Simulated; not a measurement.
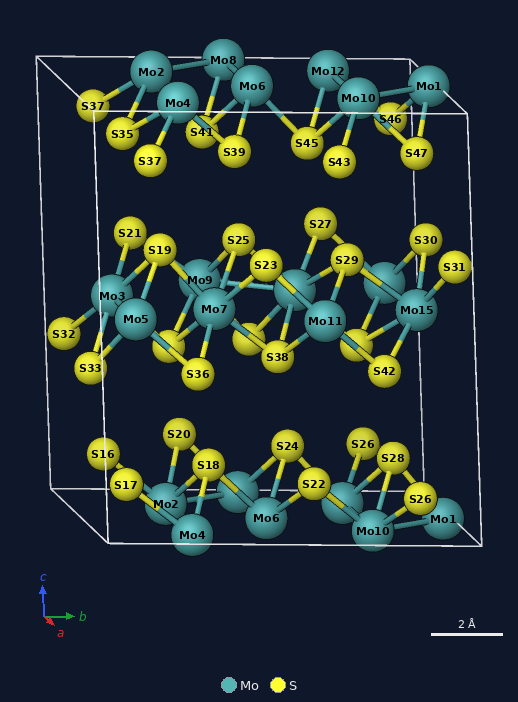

The structure (ball-and-stick view of the cell of the calculation, seen slightly off an axis; atoms are numbered from 1 in the order of the input).

**Single-point calculation of Mo15S32 (part 1 of 3)**

- system: Mo15S32 (defect cell, 47 atoms in the cell)
- method: DFT PBE, scalar-relativistic, plane waves, PAW, spin-polarised

The structure derives from an entry of the Crystallography Open Database. Figures and captions count atoms from 1; the log counts them from 0 in places.

Log
```
Engine: dft, aarch64-unknown-linux-gnu
Pseudopotentials: kind: paw
Pseudopotential: Mo, paw, valence charge 14, recommended cutoff 420 eV (normal), Mo.paw
Pseudopotential: S, paw, valence charge 6, recommended cutoff 420 eV (normal), S.paw
Functional definition: PBE
  parameter kappa = 0.804
  parameter beta = 0.06672455060314922
  exchange = pbe_x(kappa = kappa, mu = beta*pi^2/3)
  correlation = pbe_c(beta = beta)
Crystal: 47 atoms, lattice volume = 852.000 Å³
Basis set: ecut = 420 eV, 16695 PW (Γ), exchange–correlation on 90×150×180 points (8 copies of the dense FFT grid, shifted against one another)
Bands: 249, of which v1, the nominal top of the filled ones, is band 201 counted from 1 (200 counted from 0)
Symmetry: 1 space group operations
Space group: P1 (ITA 1), of the structure as read, at distance tolerance 9.5e-5 Å
Magnetic group: BNS 1.1 (UNI 1), of the structure as read, at distance tolerance 9.5e-5 Å
k-points: 2
Non-local potential: Mo, projectors of the file, l = 0: 3, l = 1: 2, l = 2: 2, l = 3: 1
Non-local potential: S, projectors of the file, l = 0: 2, l = 1: 2, l = 2: 2
PAW form: soft (Blöchl's): semilocal exchange-correlation on the pseudo side does not see the compensation charge
PAW one-centre angular grid: Mo, 590 points (default); XC on 64 Gauss nodes
PAW one-centre angular grid: S, 110 points (default); XC on 64 Gauss nodes
Starting moments: Σ|m| = 1.2 μB on 6 of 47 sites
Initial wavefunctions: pseudopotential atomic-orbital guess
Functional: x = pbe(κ = 0.804, μ = 0.2195149727645171), c = pbe(β = 0.06672455060314922)
SCF iter   1: F=—  HF=-103250.643803 eV  |F-HF|=—  |Δ(HF+E_count)|=         —  Δρ=4.33e-2 (↑4.30e-2 ↓4.33e-2)  dr2=1.00e2  dr2_m=2.95e-2  M=0.136 μB ∫|m|=0.241 μB  β_m=0.30  ethr=3.10e-3  ⟨swp⟩=6.0  Hψ=3821  notcnv=0
Mixer restart at iter 1: flushing history
preconditioner: auto → Resta (q_TF=auto, 2.407 Å⁻¹)  ε∞=7.7  [insulator: Δε(μ)=0.067 eV  Ē_g=8.252 eV  σ=0.050 eV  W_gap=0.65  n_scr=208 (ndim 8)  ℏωp=21.4 eV  f_vac=0.001  D(μ)=9.46/eV (n_scr^D=40)  ε∞_Penn≈7.7]
spin=Collinear: Resta preconditioning applied to the charge; magnetization (m = ρ↑ − ρ↓) channel mixes plain (no charge-response kernel on spin).
SCF iter   2: F=—  HF=-103236.156811 eV  |F-HF|=—  |Δ(HF+E_count)|=    1.45e1  Δρ=2.06e-2 (↑2.04e-2 ↓2.06e-2)  dr2=1.60e1  dr2_m=1.25e-2  M=0.321 μB ∫|m|=0.417 μB  β_m=0.38  ethr=3.10e-3  ⟨swp⟩=3.0  Hψ=1956  notcnv=0  defer=158
preconditioner: auto → Kerker (q_TF=auto, 2.407 Å⁻¹)  [metal: Δε(μ)=0.030 eV  Ē_g=7.722 eV  σ=0.050 eV  W_gap=0.31  n_scr=208 (ndim 8)  ℏωp=21.4 eV  f_vac=0.002  D(μ)=22.68/eV (n_scr^D=154)]
spin=Collinear: Kerker preconditioning applied to the charge; magnetization (m = ρ↑ − ρ↓) channel mixes plain (no charge-response kernel on spin).
SCF iter   3: F=—  HF=-103233.951820 eV  |F-HF|=—  |Δ(HF+E_count)|=    2.20e0  Δρ=1.02e-2 (↑1.00e-2 ↓1.02e-2)  dr2=6.05e0  dr2_m=5.04e-3  M=0.231 μB ∫|m|=0.306 μB  β_m=0.66  ethr=3.10e-3  ⟨swp⟩=2.0  Hψ=1407  notcnv=0  defer=158
SCF iter   4: F=—  HF=-103233.230336 eV  |F-HF|=—  |Δ(HF+E_count)|=   7.21e-1  Δρ=5.67e-3 (↑5.57e-3 ↓5.67e-3)  dr2=2.18e0  dr2_m=4.27e-4  M=0.170 μB ∫|m|=0.215 μB  β_m=0.67  ethr=1.51e-3  ⟨swp⟩=2.0  Hψ=1177  notcnv=0  defer=158
SCF iter   5: F=—  HF=-103232.949902 eV  |F-HF|=—  |Δ(HF+E_count)|=   2.80e-1  Δρ=2.30e-3 (↑2.29e-3 ↓2.30e-3)  dr2=4.40e-1  dr2_m=4.28e-5  M=0.087 μB ∫|m|=0.127 μB  β_m=0.70  ethr=5.42e-4  ⟨swp⟩=2.5  Hψ=1379  notcnv=0  defer=158
SCF iter   6: F=—  HF=-103232.913138 eV  |F-HF|=—  |Δ(HF+E_count)|=   3.68e-2  Δρ=1.22e-3 (↑1.22e-3 ↓1.22e-3)  dr2=1.73e-1  dr2_m=2.02e-5  M=0.088 μB ∫|m|=0.120 μB  β_m=0.75  ethr=1.10e-4  ⟨swp⟩=2.0  Hψ=1774  notcnv=0  defer=158
SCF iter   7: F=—  HF=-103232.924909 eV  |F-HF|=—  |Δ(HF+E_count)|=   1.18e-2  Δρ=9.68e-4 (↑9.68e-4 ↓9.65e-4)  dr2=1.05e-1  dr2_m=1.98e-6  M=0.100 μB ∫|m|=0.124 μB  β_m=0.70  ethr=4.31e-5  ⟨swp⟩=2.8  Hψ=1398  notcnv=0  defer=158
SCF iter   8: F=—  HF=-103232.921018 eV  |F-HF|=—  |Δ(HF+E_count)|=   3.89e-3  Δρ=3.77e-4 (↑3.72e-4 ↓3.77e-4)  dr2=1.58e-2  dr2_m=2.92e-6  M=0.098 μB ∫|m|=0.119 μB  β_m=0.77  ethr=2.61e-5  ⟨swp⟩=2.0  Hψ=1000  notcnv=0  defer=158
SCF iter   9: F=—  HF=-103232.922024 eV  |F-HF|=—  |Δ(HF+E_count)|=   1.01e-3  Δρ=2.70e-4 (↑2.70e-4 ↓2.70e-4)  dr2=5.45e-3  dr2_m=1.59e-6  M=0.099 μB ∫|m|=0.120 μB  β_m=0.72  ethr=3.93e-6  ⟨swp⟩=2.0  Hψ=1365  notcnv=0  defer=158
SCF iter  10: F=—  HF=-103232.922184 eV  |F-HF|=—  |Δ(HF+E_count)|=   1.60e-4  Δρ=1.13e-4 (↑1.13e-4 ↓1.06e-4)  dr2=8.69e-4  dr2_m=5.81e-7  M=0.101 μB ∫|m|=0.123 μB  β_m=0.77  ethr=1.36e-6  ⟨swp⟩=2.0  Hψ=1247  notcnv=0  defer=158
SCF iter  11: F=—  HF=-103232.922603 eV  |F-HF|=—  |Δ(HF+E_count)|=   4.20e-4  Δρ=7.33e-5 (↑7.33e-5 ↓6.67e-5)  dr2=4.25e-4  dr2_m=3.81e-7  M=0.103 μB ∫|m|=0.124 μB  β_m=0.86  ethr=2.16e-7  ⟨swp⟩=2.0  Hψ=1300  notcnv=0  defer=158
SCF iter  12: F=—  HF=-103232.922724 eV  |F-HF|=—  |Δ(HF+E_count)|=   1.21e-4  Δρ=5.78e-5 (↑5.78e-5 ↓5.50e-5)  dr2=3.56e-4  dr2_m=1.74e-7  M=0.103 μB ∫|m|=0.125 μB  β_m=0.83  ethr=1.06e-7  ⟨swp⟩=2.0  Hψ=1449  notcnv=0  defer=158
SCF iter  13: F=—  HF=-103232.922720 eV  |F-HF|=—  |Δ(HF+E_count)|=   4.20e-6  Δρ=2.66e-5 (↑2.66e-5 ↓2.59e-5)  dr2=7.82e-5  dr2_m=2.90e-7  M=0.105 μB ∫|m|=0.128 μB  β_m=0.81  ethr=8.84e-8  ⟨swp⟩=1.0  Hψ=996  notcnv=0  defer=158
SCF iter  14: F=—  HF=-103232.922723 eV  |F-HF|=—  |Δ(HF+E_count)|=   3.02e-6  Δρ=1.65e-5 (↑1.26e-5 ↓1.65e-5)  dr2=1.68e-5  dr2_m=3.39e-7  M=0.107 μB ∫|m|=0.130 μB  β_m=0.83  ethr=1.94e-8  ⟨swp⟩=2.0  Hψ=1220  notcnv=0  defer=158
SCF iter  15: F=—  HF=-103232.922725 eV  |F-HF|=—  |Δ(HF+E_count)|=   1.60e-6  Δρ=1.18e-5 (↑9.30e-6 ↓1.18e-5)  dr2=7.78e-6  dr2_m=3.52e-7  M=0.109 μB ∫|m|=0.133 μB  β_m=0.89  ethr=4.18e-9  ⟨swp⟩=2.0  Hψ=1347  notcnv=0  defer=158
SCF iter  16: F=—  HF=-103232.922725 eV  |F-HF|=—  |Δ(HF+E_count)|=   5.66e-7  Δρ=1.13e-5 (↑1.07e-5 ↓1.13e-5)  dr2=8.27e-6  dr2_m=3.27e-7  M=0.111 μB ∫|m|=0.135 μB  β_m=0.89  ethr=1.94e-9  ⟨swp⟩=2.0  Hψ=1460  notcnv=0  defer=158
SCF iter  17: F=—  HF=-103232.922725 eV  |F-HF|=—  |Δ(HF+E_count)|=   2.55e-7  Δρ=9.18e-6 (↑9.18e-6 ↓6.74e-6)  dr2=2.62e-6  dr2_m=2.93e-7  M=0.115 μB ∫|m|=0.140 μB  β_m=0.88  ethr=1.94e-9  ⟨swp⟩=2.0  Hψ=1460  notcnv=0  defer=158
SCF iter  18: F=—  HF=-103232.922726 eV  |F-HF|=—  |Δ(HF+E_count)|=   3.31e-7  Δρ=7.05e-6 (↑7.05e-6 ↓6.31e-6)  dr2=9.98e-7  dr2_m=2.59e-7  M=0.117 μB ∫|m|=0.142 μB  β_m=0.94  ethr=6.53e-10  ⟨swp⟩=2.0  Hψ=1591  notcnv=0  defer=158
SCF iter  19: F=—  HF=-103232.922726 eV  |F-HF|=—  |Δ(HF+E_count)|=   5.60e-7  Δρ=7.08e-6 (↑6.63e-6 ↓7.08e-6)  dr2=1.40e-6  dr2_m=2.46e-7  M=0.120 μB ∫|m|=0.146 μB  β_m=0.97  ethr=2.48e-10  ⟨swp⟩=2.0  Hψ=1585  notcnv=0  defer=158
SCF iter  20: F=—  HF=-103232.922727 eV  |F-HF|=—  |Δ(HF+E_count)|=   6.98e-7  Δρ=7.36e-6 (↑5.29e-6 ↓7.36e-6)  dr2=1.68e-6  dr2_m=2.00e-7  M=0.124 μB ∫|m|=0.152 μB  β_m=0.98  ethr=2.48e-10  ⟨swp⟩=3.0  Hψ=1993  notcnv=0  defer=158
SCF iter  21: F=—  HF=-103232.922728 eV  |F-HF|=—  |Δ(HF+E_count)|=   1.06e-6  Δρ=6.89e-6 (↑4.99e-6 ↓6.89e-6)  dr2=2.16e-6  dr2_m=1.31e-7  M=0.132 μB ∫|m|=0.161 μB  β_m=0.99  ethr=2.48e-10  ⟨swp⟩=3.0  Hψ=2246  notcnv=0  defer=158
SCF iter  22: F=—  HF=-103232.922728 eV  |F-HF|=—  |Δ(HF+E_count)|=   2.89e-8  Δρ=6.47e-6 (↑6.01e-6 ↓6.47e-6)  dr2=2.35e-6  dr2_m=1.11e-7  M=0.132 μB ∫|m|=0.161 μB  β_m=0.84  ethr=2.48e-10  ⟨swp⟩=2.0  Hψ=1740  notcnv=0  defer=158
SCF iter  23: F=—  HF=-103232.922729 eV  |F-HF|=—  |Δ(HF+E_count)|=   6.89e-7  Δρ=5.83e-6 (↑5.83e-6 ↓5.30e-6)  dr2=2.53e-6  dr2_m=3.85e-8  M=0.140 μB ∫|m|=0.172 μB  β_m=0.65  ethr=2.48e-10  ⟨swp⟩=3.0  Hψ=2266  notcnv=0  defer=158
SCF iter  24: F=—  HF=-103232.922729 eV  |F-HF|=—  |Δ(HF+E_count)|=   4.56e-8  Δρ=2.37e-6 (↑2.37e-6 ↓1.75e-6)  dr2=3.67e-7  dr2_m=4.34e-9  M=0.147 μB ∫|m|=0.180 μB  β_m=0.70  ethr=2.48e-10  ⟨swp⟩=3.0  Hψ=2216  notcnv=0  defer=158
SCF iter  25: F=—  HF=-103232.922729 eV  |F-HF|=—  |Δ(HF+E_count)|=   1.01e-7  Δρ=1.54e-6 (↑1.54e-6 ↓1.10e-6)  dr2=1.79e-7  dr2_m=1.53e-9  M=0.148 μB ∫|m|=0.181 μB  β_m=0.85  ethr=9.14e-11  ⟨swp⟩=2.0  Hψ=1500  notcnv=0  defer=158
SCF iter  26: F=—  HF=-103232.922729 eV  |F-HF|=—  |Δ(HF+E_count)|=   4.11e-8  Δρ=1.07e-6 (↑1.07e-6 ↓9.11e-7)  dr2=1.27e-7  dr2_m=1.20e-9  M=0.148 μB ∫|m|=0.182 μB  β_m=0.92  ethr=4.45e-11  ⟨swp⟩=2.0  Hψ=1459  notcnv=0  defer=158
SCF iter  27: F=—  HF=-103232.922729 eV  |F-HF|=—  |Δ(HF+E_count)|=   9.46e-9  Δρ=1.18e-6 (↑1.03e-6 ↓1.18e-6)  dr2=1.09e-7  dr2_m=4.95e-10  M=0.149 μB ∫|m|=0.182 μB  β_m=0.77  ethr=3.17e-11  ⟨swp⟩=2.0  Hψ=1459  notcnv=0  defer=158
SCF iter  28: F=-103232.922729 eV  HF=-103232.922729 eV  |F-HF|=6.90e-8  |Δ(HF+E_count)|=   6.84e-9  Δρ=9.65e-7 (↑9.14e-7 ↓9.65e-7)  dr2=7.98e-8  dr2_m=5.78e-11  M=0.150 μB ∫|m|=0.184 μB  ethr=2.49e-11  ⟨swp⟩=11.2  Hψ=4802  notcnv=0
SCF 1 converged in 28 iterations: F = -103232.922729 eV  dr2 = 7.98e-8
  greatest PAW one-centre occupation: 0.998 electrons in one spin orbital (limit 2), on the Mo atom at site 9 (counted from 0), in its partial waves of l = 0
```

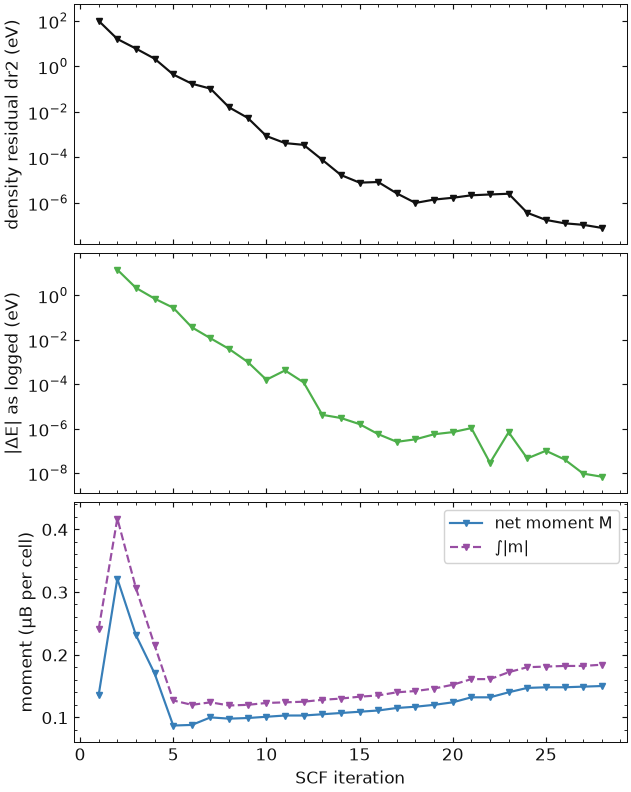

Convergence of the self-consistent field: density residual dr2, size of the energy change and magnetic moment against the SCF iteration. The residual falls almost steadily, with no more than small rises. The net moment starts and ends at 0.1 μB per cell.

```
SCF converged after 28 iterations
Magnetization: 0.1500 μB (201.0750 up, 200.9250 down)
Absolute magnetization: 0.1846 μB (∫|ρ↑−ρ↓|, with the PAW one-centre terms)
Spin contamination: 0.0018 ħ² per cell (⟨S²⟩ above its minimum at these occupations)
Per-site moments (μB) at R_I (Å): [(0.0010004684205627665, 0.9519464812025904), (0.0012667974181508402, 0.9771872628724972), (0.0007508010737998446, 0.9794865756345985), (-0.0014637947568441557, 0.9524710899272243), (0.0022580963187473543, 0.9810458170248325), (0.009692565774892695, 0.984853290453552), (0.0009401013022286355, 0.9707749256185982), (-0.000606559648701843, 0.9803202881597434), (0.0011325952932601138, 0.965210939137622), (0.00503467103802689, 0.9654841711852834), (8.070378241381542e-5, 0.9704821820003053), (0.004896078579166705, 0.9818619099277781), (0.00017650303134574447, 0.957938140133569), (0.0006004460912029058, 0.939280268851361), (0.0012754360570007763, 0.9653092179776346), (0.00022916439502186612, 1.0028072681904043), (0.021177436415929344, 1.018067317582877), (0.0002706181472802062, 0.9852098235670476), (0.00018612472314904154, 0.9794865756345985), (8.950728818841127e-5, 0.9771872628724972), (0.0007835325658220401, 1.0063523620319264), (0.004219609932765166, 1.009445399220977), (0.00016460713073311733, 0.9699561913425219), (0.0020787213252664344, 0.9803202881597434), (0.0002739388641760907, 0.9671904370102179), (0.0259948022083494, 0.9926763165110644), (0.00023441097271474832, 0.957938140133569), (0.0009877169355790854, 0.9642007004909208), (0.00015591678543206715, 1.0162384729027587), (0.00014720316556952897, 0.9734008154602442), (0.00014046214437456495, 0.9811700807068571), (0.0001037693622413417, 0.939280268851361), (0.00019301040280732598, 0.9653092179776346), (-2.444991463796316e-5, 0.973025754918853), (0.00031625068025582754, 0.9902914094764828), (7.64488829054283e-5, 0.9707749256185982), (0.008627438123061291, 0.9536487033771032), (-0.00019960819607965324, 0.9950311723052123), (0.0014293249468175296, 0.9524710899272243), (0.00027071443756005614, 0.965210939137622), (0.003081985614152537, 0.9820284623183461), (0.0003236206006625368, 0.9976439093714761), (0.0004704035750452972, 1.0020202768963542), (0.00023659643754108382, 0.9955197299798415), (0.00036927012410628096, 0.983484362019126), (0.004403680176438826, 0.9519464812025904), (-1.2622331611084946e-6, 0.9549883570359321)]
Free energy (F): -103232.922729 eV
Harris-Foulkes:  -103232.922729 eV  (|F-HF|=6.90e-8)
Internal energy: -103232.903064 eV  (E = F + TS)
E sigma→0 (E₀):  -103232.912897 eV
Entropy (-TS):   -0.019665 eV (-0.418 meV/atom)
Fermi energy:    10.189985 eV
--- Per-component energies (eV) ---
  E_band       = -2439.640510
  E_kinetic    = 10053.533664
  E_local      = -30737.324249  (includes V_loc(G=0)·N_el)
  E_nonlocal   = 3051.357566
  E_hartree    = 11874.320025
  E_xc         = -5866.836354
  E_vxc        = -6243.413147  (∫ρ·V_xc dr)
  E_paw        = -67224.984361  (= ΣΔE_a)
  E_vpaw       = -2312.422223  (= ΣTr[D̂ρ^β])
  E_aug_tail   = 0.000665  (compensation charges beyond the density's cutoff)
  E_ewald      = -24382.970020
  E_smearing   = -0.019665  (= −TS)
  E_closure    = -0.000000  (closes the sum)
  Σ components = -103232.922729   (vs F -103232.922729, Δ=0.00e0)
```

The run behind this (47 atoms in its input) took 2.6 min of wall time on 4 threads of Arm Neoverse V2, with a peak memory of 3.4 GiB. The command was `dft run input.yaml --threads 4 --pin off --max-ram 10240MiB --backend cpu --events-out ev --progress --plain --runs-dir out`. The host was shared, and the program was a development build.
